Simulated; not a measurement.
**MnSe: geometry relaxation (part 1 of 2)**

System: MnSe (R-3m, 4 atoms in the cell).
Method: DFT, PBE, plane waves, PAW, Ueff = 3.9 eV on Mn d, spin-polarised.

The structure derives from an entry of the Crystallography Open Database. Figures and captions count atoms from 1; the log counts them from 0 in places.

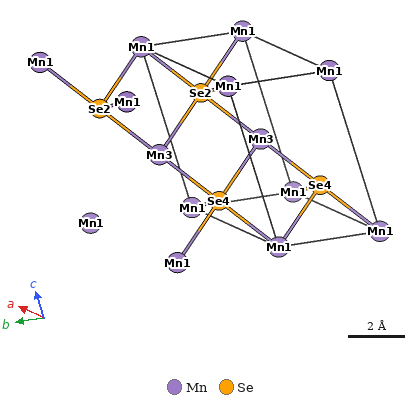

Figure 1. The structure as given in the input (ball-and-stick view of the reduced cell, repeated 1 × 2 × 1, seen at an oblique angle; atoms are numbered from 1 in the order of the input). Near neighbours in the crystal (not all of them lie inside the picture): Mn has 6 Se at 2.78 Å; Se has 6 Mn at 2.78 Å.

**Input file**
```yaml
crystal:
  lattice:
    - [-2.766223584, -2.766223584, 5.547310258]
    - [-5.547310258, -2.766223584, 2.766223584]
    - [-2.766223584, -5.547310258, 2.766223584]
  atoms:
    - { symbol: Mn, position: [0.0, 0.0, 0.0], spin: 4.99 }
    - { symbol: Se, position: [1.2499999999, -0.7500000001, -0.7500000001] }
    - { symbol: Mn, position: [0.5, 0.5, 0.5], spin: -4.99 }
    - { symbol: Se, position: [1.7500000001, -0.2499999999, -0.2499999999] }
basis:
  ecutwfc: 300
  ecutrho_ratio: 4
kpoints:
  mp_grid: { grid: [6, 6, 6] }
hamiltonian:
  xc: pbe
  hubbard:
    sites:
      - { species: Mn, l: d, u_eff: 3.9, starting_ns: start.occupation_matrices }
    ns_hold: { iters: 6 }
scf:
  occupations: { method: gaussian, width: 0.05 }
  lower_state_search: "off"
output:
  forces: true
  stress: true
  eigenvalues: true
  populations: true
magnetization:
  spin_polarized: true
relax:
  f_tol: 0.01
  max_steps: 40
  cell: { stress_tol: 0.1, fix: [volume] }
```

Launch command:
```bash
dft run input.yaml --threads 1 --pin off --max-ram 2560MiB --backend cpu --events-out ev --progress --plain --runs-dir out
```

**What the program printed**
```
Warning: basis.ecutwfc = 300 eV is below the records' recommended 420 eV, and the density's cutoff is lower with it unless basis.ecutrho_ratio is high enough to keep the records' density cutoff: compare with a run at a higher cutoff
Warning: basis.ecutrho_ratio = 4 (ecutrho = 1200 eV) is below the records' recommended 1680 eV
basis.fft_grid_basis auto: the FFT boxes are laid along the combinations [[1, 0, -1], [0, 1, -1], [0, 0, 1]] of the cell's own vectors, 3.933, 3.933 and 6.788 Å long. The dense box has 24×24×40 points. Along the cell's own vectors, as sized, it would have 40×40×40, 2.78 times as many. Of the 12 symmetry operations that the crystal satisfies within crystal.symmetry.tolerance (time reversal apart; of a slab, those that keep its plane) the dense box along the cell's own vectors carries 12, and the one as laid loses 8 of those. basis.fft_grid_basis: typed keeps the cell's own vectors: state it where this run's energies or levels are differenced outside the engine with another run's, or held beside a run that keeps those vectors.
Mn: projections on atomic orbitals take those of the free atom [Ne] 3s2 3p6 3d5 4s2, of charge +0.00 (hamiltonian.pseudopotentials.projection_atoms); the dataset's partial waves leave at most 9.0e-7 of an orbital's norm unspanned inside its sphere
Se: projections on atomic orbitals take those of the free atom [Ar] 3d10 4s2 4p4, of charge +0.00 (hamiltonian.pseudopotentials.projection_atoms); the dataset's partial waves leave at most 2.3e-6 of an orbital's norm unspanned inside its sphere
hamiltonian.hubbard.sites[].starting_ns: atoms 0, 2 take their starting occupation matrices from start.occupation_matrices, whose run converged (SHA-256 )
Engine: dft, x86_64-unknown-linux-gnu
Pseudopotentials: kind: paw
Pseudopotential: Mn, paw, valence charge 15, recommended cutoff 420 eV (normal), Mn.paw
Pseudopotential: Se, paw, valence charge 16, recommended cutoff 420 eV (normal), Se.paw
Functional definition: PBE
  parameter kappa = 0.804
  parameter beta = 0.06672455060314922
  exchange = pbe_x(kappa = kappa, mu = beta*pi^2/3)
  correlation = pbe_c(beta = beta)
Crystal: 4 atoms, lattice volume = 85.696 Å³
Basis set: ecut = 300 eV, 1033 PW (Γ), FFT grids on a1−a3, a2−a3, a3, exchange–correlation on 48×48×80 points (8 copies of the dense FFT grid, shifted against one another)
Bands: 44, of which v1, the nominal top of the filled ones, is band 31 counted from 1 (30 counted from 0)
Symmetry: 12 space group operations
Space group: R-3m (ITA 166), of the structure as read, at distance tolerance 4.4e-5 Å
Magnetic group: BNS 166.102 (UNI 1332), of the structure as read, at distance tolerance 4.4e-5 Å
k-points: 32 of 216
Non-local potential: Mn, projectors of the file, l = 0: 3, l = 1: 2, l = 2: 3, l = 3: 1
Non-local potential: Se, projectors of the file, l = 0: 2, l = 1: 2, l = 2: 3, l = 3: 1
PAW form: soft (Blöchl's): semilocal exchange-correlation on the pseudo side does not see the compensation charge
PAW one-centre angular grid: Mn, 590 points (default); XC on 64 Gauss nodes
PAW one-centre angular grid: Se, 590 points (default); XC on 64 Gauss nodes
Initial density: superposition of atomic densities (chi_scale 0.1, normalization cell, long waves kept (reshape's long-wave potential 0.00 eV rms))
Starting moments: Σ|m| = 9.98 μB on 2 of 4 sites
Starting magnetic order: antiferromagnet; a translation exchanges its spin sublattices: spin-degenerate at every k-point
Initial wavefunctions: pseudopotential atomic-orbital guess
Functional: x = pbe(κ = 0.804, μ = 0.2195149727645171), c = pbe(β = 0.06672455060314922)
WARN: the translation (0.5, 0.5, 0.5) carries every atom to within crystal.symmetry.tolerance of an atom of its element with the starting moment reversed, but both spin channels are solved: site 1 translated lies 3.46e-10 (fractional; 3.84e-9 Å) from site 3 (counted from 0 in this solve's list of atoms, which can differ from the deck's where the deck declares a space group, asks for a supercell or sets defects), and one channel is solved only where every such distance is under 5.68e-14 (fractional). A two-channel solve makes about twice the Hamiltonian applications of a one-channel solve. Where the deck types every atom, coordinates typed digit for digit as the partner's plus the translation, between 0 and 1 (0.2553 and 0.7553), lie under that distance; relaxed ones, or ones converted from Cartesian, may not. crystal.symmetry.spin_inversion_symmetry: false solves both channels without this notice (see the input reference for what else it changes)
SCF iter   1: F=—  HF=-18738.579191 eV  |F-HF|=—  |Δ(HF+E_count)|=         —  Δρ=9.26e-2 (↑9.26e-2 ↓9.26e-2)  dr2=2.63e1  dr2_m=1.08e0  M=0.000 μB ∫|m|=8.137 μB  β_m=0.30  ethr=3.10e-3  ⟨swp⟩=4.7  Hψ=9301  notcnv=0  defer=24
preconditioner: auto → Kerker (q_TF=auto, 2.585 Å⁻¹)  [metal: Δε(μ)=0.031 eV  Ē_g=10.255 eV  σ=0.050 eV  W_gap=0.33  n_scr=28 (ndim 8)  ℏωp=20.5 eV  f_vac=0.000  D(μ)=3.52/eV (n_scr^D=28)]
spin=Collinear: Kerker preconditioning applied to the charge; magnetization (m = ρ↑ − ρ↓) channel mixes plain (no charge-response kernel on spin).
SCF iter   2: F=—  HF=-18735.463385 eV  |F-HF|=—  |Δ(HF+E_count)|=    3.12e0  Δρ=2.27e-2 (↑2.27e-2 ↓2.27e-2)  dr2=1.58e0  dr2_m=9.66e-2  M=0.000 μB ∫|m|=9.288 μB  β_m=1.00  ethr=3.10e-3  ⟨swp⟩=3.0  Hψ=6110  notcnv=0  defer=379
preconditioner: auto → Resta (q_TF=auto, 2.585 Å⁻¹)  ε∞=5.0  [insulator: Δε(μ)=1.133 eV  Ē_g=10.196 eV  σ=0.050 eV  W_gap=1.00  n_scr=28 (ndim 8)  ℏωp=20.5 eV  f_vac=0.000  D(μ)=0.00/eV (n_scr^D=0)  ε∞_Penn≈5.0]
spin=Collinear: Resta preconditioning applied to the charge; magnetization (m = ρ↑ − ρ↓) channel mixes plain (no charge-response kernel on spin).
SCF iter   3: F=—  HF=-18735.565462 eV  |F-HF|=—  |Δ(HF+E_count)|=   1.02e-1  Δρ=1.17e-2 (↑1.17e-2 ↓1.17e-2)  dr2=3.74e-1  dr2_m=1.86e-2  M=0.000 μB ∫|m|=9.435 μB  β_m=1.00  ethr=2.55e-3  ⟨swp⟩=2.0  Hψ=3764  notcnv=0  defer=400
SCF iter   4: F=—  HF=-18735.489866 eV  |F-HF|=—  |Δ(HF+E_count)|=   7.56e-2  Δρ=6.48e-3 (↑6.48e-3 ↓6.48e-3)  dr2=1.19e-1  dr2_m=3.59e-3  M=0.000 μB ∫|m|=9.567 μB  β_m=1.00  ethr=6.04e-4  ⟨swp⟩=3.5  Hψ=5242  notcnv=0  defer=400
SCF iter   5: F=—  HF=-18735.500107 eV  |F-HF|=—  |Δ(HF+E_count)|=   1.02e-2  Δρ=3.35e-3 (↑3.35e-3 ↓3.35e-3)  dr2=4.24e-2  dr2_m=9.40e-5  M=0.000 μB ∫|m|=9.584 μB  β_m=0.30  ethr=1.91e-4  ⟨swp⟩=2.2  Hψ=3812  notcnv=0  defer=378
Mixer restart at iter 5: flushing history
spin-set hold released at iteration 5 (site moments contracting): the magnetisation degrees of freedom join the quasi-Newton model from the next iteration; the mixer history was flushed
SCF iter   6: F=—  HF=-18735.506971 eV  |F-HF|=—  |Δ(HF+E_count)|=   6.86e-3  Δρ=1.92e-3 (↑1.92e-3 ↓1.92e-3)  dr2=1.51e-2  dr2_m=5.62e-5  M=0.000 μB ∫|m|=9.578 μB  β_m=0.62  ethr=6.83e-5  ⟨swp⟩=2.0  Hψ=2854  notcnv=0  defer=378
SCF iter   7: F=—  HF=-18735.515904 eV  |F-HF|=—  |Δ(HF+E_count)|=   8.93e-3  Δρ=4.75e-4 (↑4.75e-4 ↓4.75e-4)  dr2=3.64e-4  dr2_m=6.64e-5  M=0.000 μB ∫|m|=9.566 μB  β_m=0.62  ethr=2.43e-5  ⟨swp⟩=2.0  Hψ=3558  notcnv=0  defer=378
Mixer restart at iter 7: flushing history
SCF iter   8: F=—  HF=-18735.516007 eV  |F-HF|=—  |Δ(HF+E_count)|=         —  Δρ=1.94e-4 (↑1.94e-4 ↓1.94e-4)  dr2=7.99e-5  dr2_m=8.34e-6  M=0.000 μB ∫|m|=9.564 μB  β_m=0.62  ethr=5.87e-7  ⟨swp⟩=2.0  Hψ=4361  notcnv=0  defer=378
SCF iter   9: F=—  HF=-18735.516063 eV  |F-HF|=—  |Δ(HF+E_count)|=   5.57e-5  Δρ=1.02e-4 (↑1.02e-4 ↓1.02e-4)  dr2=2.27e-5  dr2_m=3.63e-6  M=0.000 μB ∫|m|=9.563 μB  β_m=0.81  ethr=1.29e-7  ⟨swp⟩=2.0  Hψ=3189  notcnv=0  defer=378
SCF iter  10: F=—  HF=-18735.516089 eV  |F-HF|=—  |Δ(HF+E_count)|=   2.61e-5  Δρ=4.25e-5 (↑4.24e-5 ↓4.25e-5)  dr2=6.34e-6  dr2_m=1.08e-7  M=0.000 μB ∫|m|=9.563 μB  β_m=0.75  ethr=3.66e-8  ⟨swp⟩=2.0  Hψ=4371  notcnv=0  defer=378
SCF iter  11: F=—  HF=-18735.516090 eV  |F-HF|=—  |Δ(HF+E_count)|=   7.40e-7  Δρ=1.71e-5 (↑1.71e-5 ↓1.71e-5)  dr2=7.65e-7  dr2_m=6.57e-9  M=0.000 μB ∫|m|=9.563 μB  β_m=0.87  ethr=1.02e-8  ⟨swp⟩=2.0  Hψ=4302  notcnv=0  defer=378
iter 12 did not close the SCF: its close was put off until two iterations running show no level that it waits for move by more than its bar (scf_convergence_deferred on its scf_iter line)
SCF iter  12: F=-18735.516090 eV  HF=-18735.516090 eV  |F-HF|=3.27e-8  |Δ(HF+E_count)|=   4.48e-7  Δρ=2.67e-6 (↑2.67e-6 ↓2.67e-6)  dr2=3.18e-8  dr2_m=3.19e-10  M=0.000 μB ∫|m|=9.563 μB  β_m=0.94  ethr=1.61e-10  ⟨swp⟩=7.8  Hψ=13002  notcnv=0
iter 13 did not close the SCF: its close was put off until two iterations running show no level that it waits for move by more than its bar (scf_convergence_deferred on its scf_iter line)
SCF iter  13: F=-18735.516090 eV  HF=-18735.516090 eV  |F-HF|=1.82e-11  |Δ(HF+E_count)|=   3.85e-8  Δρ=5.31e-7 (↑5.31e-7 ↓5.23e-7)  dr2=8.65e-10  dr2_m=2.31e-11  M=0.000 μB ∫|m|=9.563 μB  β_m=0.92  ethr=5.14e-11  ⟨swp⟩=2.1  Hψ=6996  notcnv=0
SCF iter  14: F=-18735.516090 eV  HF=-18735.516090 eV  |F-HF|=4.00e-11  |Δ(HF+E_count)|=  5.75e-10  Δρ=1.69e-7 (↑1.56e-7 ↓1.69e-7)  dr2=3.38e-11  dr2_m=7.56e-12  M=0.000 μB ∫|m|=9.563 μB  ethr=1.40e-12  ⟨swp⟩=1.2  Hψ=7202  notcnv=0
SCF 1 converged in 14 iterations: F = -18735.516090 eV  dr2 = 3.38e-11
  greatest PAW one-centre occupation: 1.004 electrons in one spin orbital (limit 2), on the Mn atom at site 0 (counted from 0), in its partial waves of l = 1
relax step   1: F+E_penalty+E_count = -18735.51609013 eV  Δ(F+E_penalty+E_count) = +0.000e0 eV  max|allowed force component| = 3.458e-8 eV/Å  Δτ_max = 0.0000 Å  P = -0.568 GPa  Ω = 85.696 Å³  fix = [volume]  reactions: volume -0.568 GPa  (14 SCF iters, dr2 threshold 1.00e-7 eV, accepted)
Initial density: handed on by an earlier stage of this run
Starting moments: Σ|m| = 9.98 μB on 2 of 4 sites; this step starts from the density that it was given
Initial wavefunctions: pseudopotential atomic-orbital guess (no wavefunctions were taken with the density)
the translation (0.5, 0.5, 0.5) carries every atom to within crystal.symmetry.tolerance of an atom of its element with the starting moment reversed, but both spin channels are solved: site 1 translated lies 3.46e-10 (fractional; 3.84e-9 Å) from site 3 (counted from 0 in this solve's list of atoms, which can differ from the deck's where the deck declares a space group, asks for a supercell or sets defects), and one channel is solved only where every such distance is under 5.68e-14 (fractional). A two-channel solve makes about twice the Hamiltonian applications of a one-channel solve. Where the deck types every atom, coordinates typed digit for digit as the partner's plus the translation, between 0 and 1 (0.2553 and 0.7553), lie under that distance; relaxed ones, or ones converted from Cartesian, may not. crystal.symmetry.spin_inversion_symmetry: false solves both channels without this notice (see the input reference for what else it changes)
iter 1 solved again at ethr=2.04e-8 eV; its pass at ethr=3.10e-3 eV (dr2=1.26e-5 eV) is discarded
SCF iter   1: F=—  HF=-18735.516090 eV  |F-HF|=—  |Δ(HF+E_count)|=         —  Δρ=1.83e-7 (↑1.71e-7 ↓1.83e-7)  dr2=4.39e-11  dr2_m=9.03e-12  M=0.000 μB ∫|m|=9.563 μB  β_m=0.30  ethr=2.04e-8  ⟨swp⟩=3.3  Hψ=17693  notcnv=0
eigensolver tolerance schedule: the retry pair's looser diagonalisation over-reported the residual by 287850.57 of it (diagonalisation noise at an unbounded share of the residual, at the tolerance the schedule requests for it); recorded, not acted on — ethr = c·dr2/N_el stays at c = 1.0e-1
preconditioner: auto → Resta (q_TF=auto, 2.585 Å⁻¹)  ε∞=4.9  [insulator: Δε(μ)=1.433 eV  Ē_g=10.358 eV  σ=0.050 eV  W_gap=1.00  n_scr=28 (ndim 8)  ℏωp=20.5 eV  f_vac=0.003  D(μ)=0.00/eV (n_scr^D=0)  ε∞_Penn≈4.9]
spin=Collinear: Resta preconditioning applied to the charge; magnetization (m = ρ↑ − ρ↓) channel mixes plain (no charge-response kernel on spin).
SCF iter   2: F=—  HF=-18735.516090 eV  |F-HF|=—  |Δ(HF+E_count)|=   1.76e-9  Δρ=9.33e-8 (↑8.98e-8 ↓9.33e-8)  dr2=1.09e-11  dr2_m=2.44e-12  M=0.000 μB ∫|m|=9.563 μB  β_m=0.40  ethr=1.00e-12  ⟨swp⟩=2.9  Hψ=5318  notcnv=0
SCF iter   3: F=—  HF=-18735.516090 eV  |F-HF|=—  |Δ(HF+E_count)|=  1.09e-11  Δρ=4.10e-8 (↑4.10e-8 ↓4.09e-8)  dr2=3.25e-12  dr2_m=4.61e-13  M=0.000 μB ∫|m|=9.563 μB  β_m=0.53  ethr=1.00e-12  ⟨swp⟩=1.0  Hψ=2816  notcnv=0
SCF iter   4: F=—  HF=-18735.516090 eV  |F-HF|=—  |Δ(HF+E_count)|=  3.64e-12  Δρ=2.25e-8 (↑2.23e-8 ↓2.25e-8)  dr2=9.42e-13  dr2_m=1.10e-13  M=0.000 μB ∫|m|=9.563 μB  β_m=0.66  ethr=1.00e-12  ⟨swp⟩=1.0  Hψ=2816  notcnv=0
SCF iter   5: F=—  HF=-18735.516090 eV  |F-HF|=—  |Δ(HF+E_count)|=  3.64e-12  Δρ=5.99e-9 (↑5.54e-9 ↓5.99e-9)  dr2=5.53e-14  dr2_m=8.76e-15  M=0.000 μB ∫|m|=9.563 μB  β_m=0.66  ethr=1.00e-12  ⟨swp⟩=1.0  Hψ=2816  notcnv=0
SCF iter   6: F=—  HF=-18735.516090 eV  |F-HF|=—  |Δ(HF+E_count)|=  3.64e-12  Δρ=2.50e-9 (↑2.50e-9 ↓2.43e-9)  dr2=1.88e-14  dr2_m=1.61e-15  M=0.000 μB ∫|m|=9.563 μB  β_m=0.83  ethr=1.00e-12  ⟨swp⟩=1.0  Hψ=2816  notcnv=0
SCF iter   7: F=-18735.516090 eV  HF=-18735.516090 eV  |F-HF|=3.64e-12  |Δ(HF+E_count)|=    0.00e0  Δρ=1.07e-9 (↑8.15e-10 ↓1.07e-9)  dr2=2.68e-15  dr2_m=1.13e-16  M=0.000 μB ∫|m|=9.563 μB  ethr=1.00e-12  ⟨swp⟩=1.2  Hψ=5910  notcnv=0
SCF 2 converged in 7 iterations: F = -18735.516090 eV  dr2 = 2.68e-15
  greatest PAW one-centre occupation: 1.004 electrons in one spin orbital (limit 2), on the Mn atom at site 2 (counted from 0), in its partial waves of l = 1
relax step   2: F+E_penalty+E_count = -18735.51609013 eV  Δ(F+E_penalty+E_count) = -4.002e-11 eV  max|allowed force component| = 1.078e-8 eV/Å  Δτ_max = 0.0000 Å  P = -0.568 GPa  Ω = 85.696 Å³  fix = [volume]  reactions: volume -0.568 GPa  stress off target by 4.44e-2 GPa on what of the cell is left free  SCF on the basis re-selected at this cell (its energy is not comparable with the rows above)  (7 SCF iters)
```

Cost: the run behind this (4 atoms in its input) took 14 s of wall time on one thread of Intel Xeon 6975P-C (Granite Rapids), with a peak memory of 0.54 GiB. The host was shared with other jobs. The program was a development build.
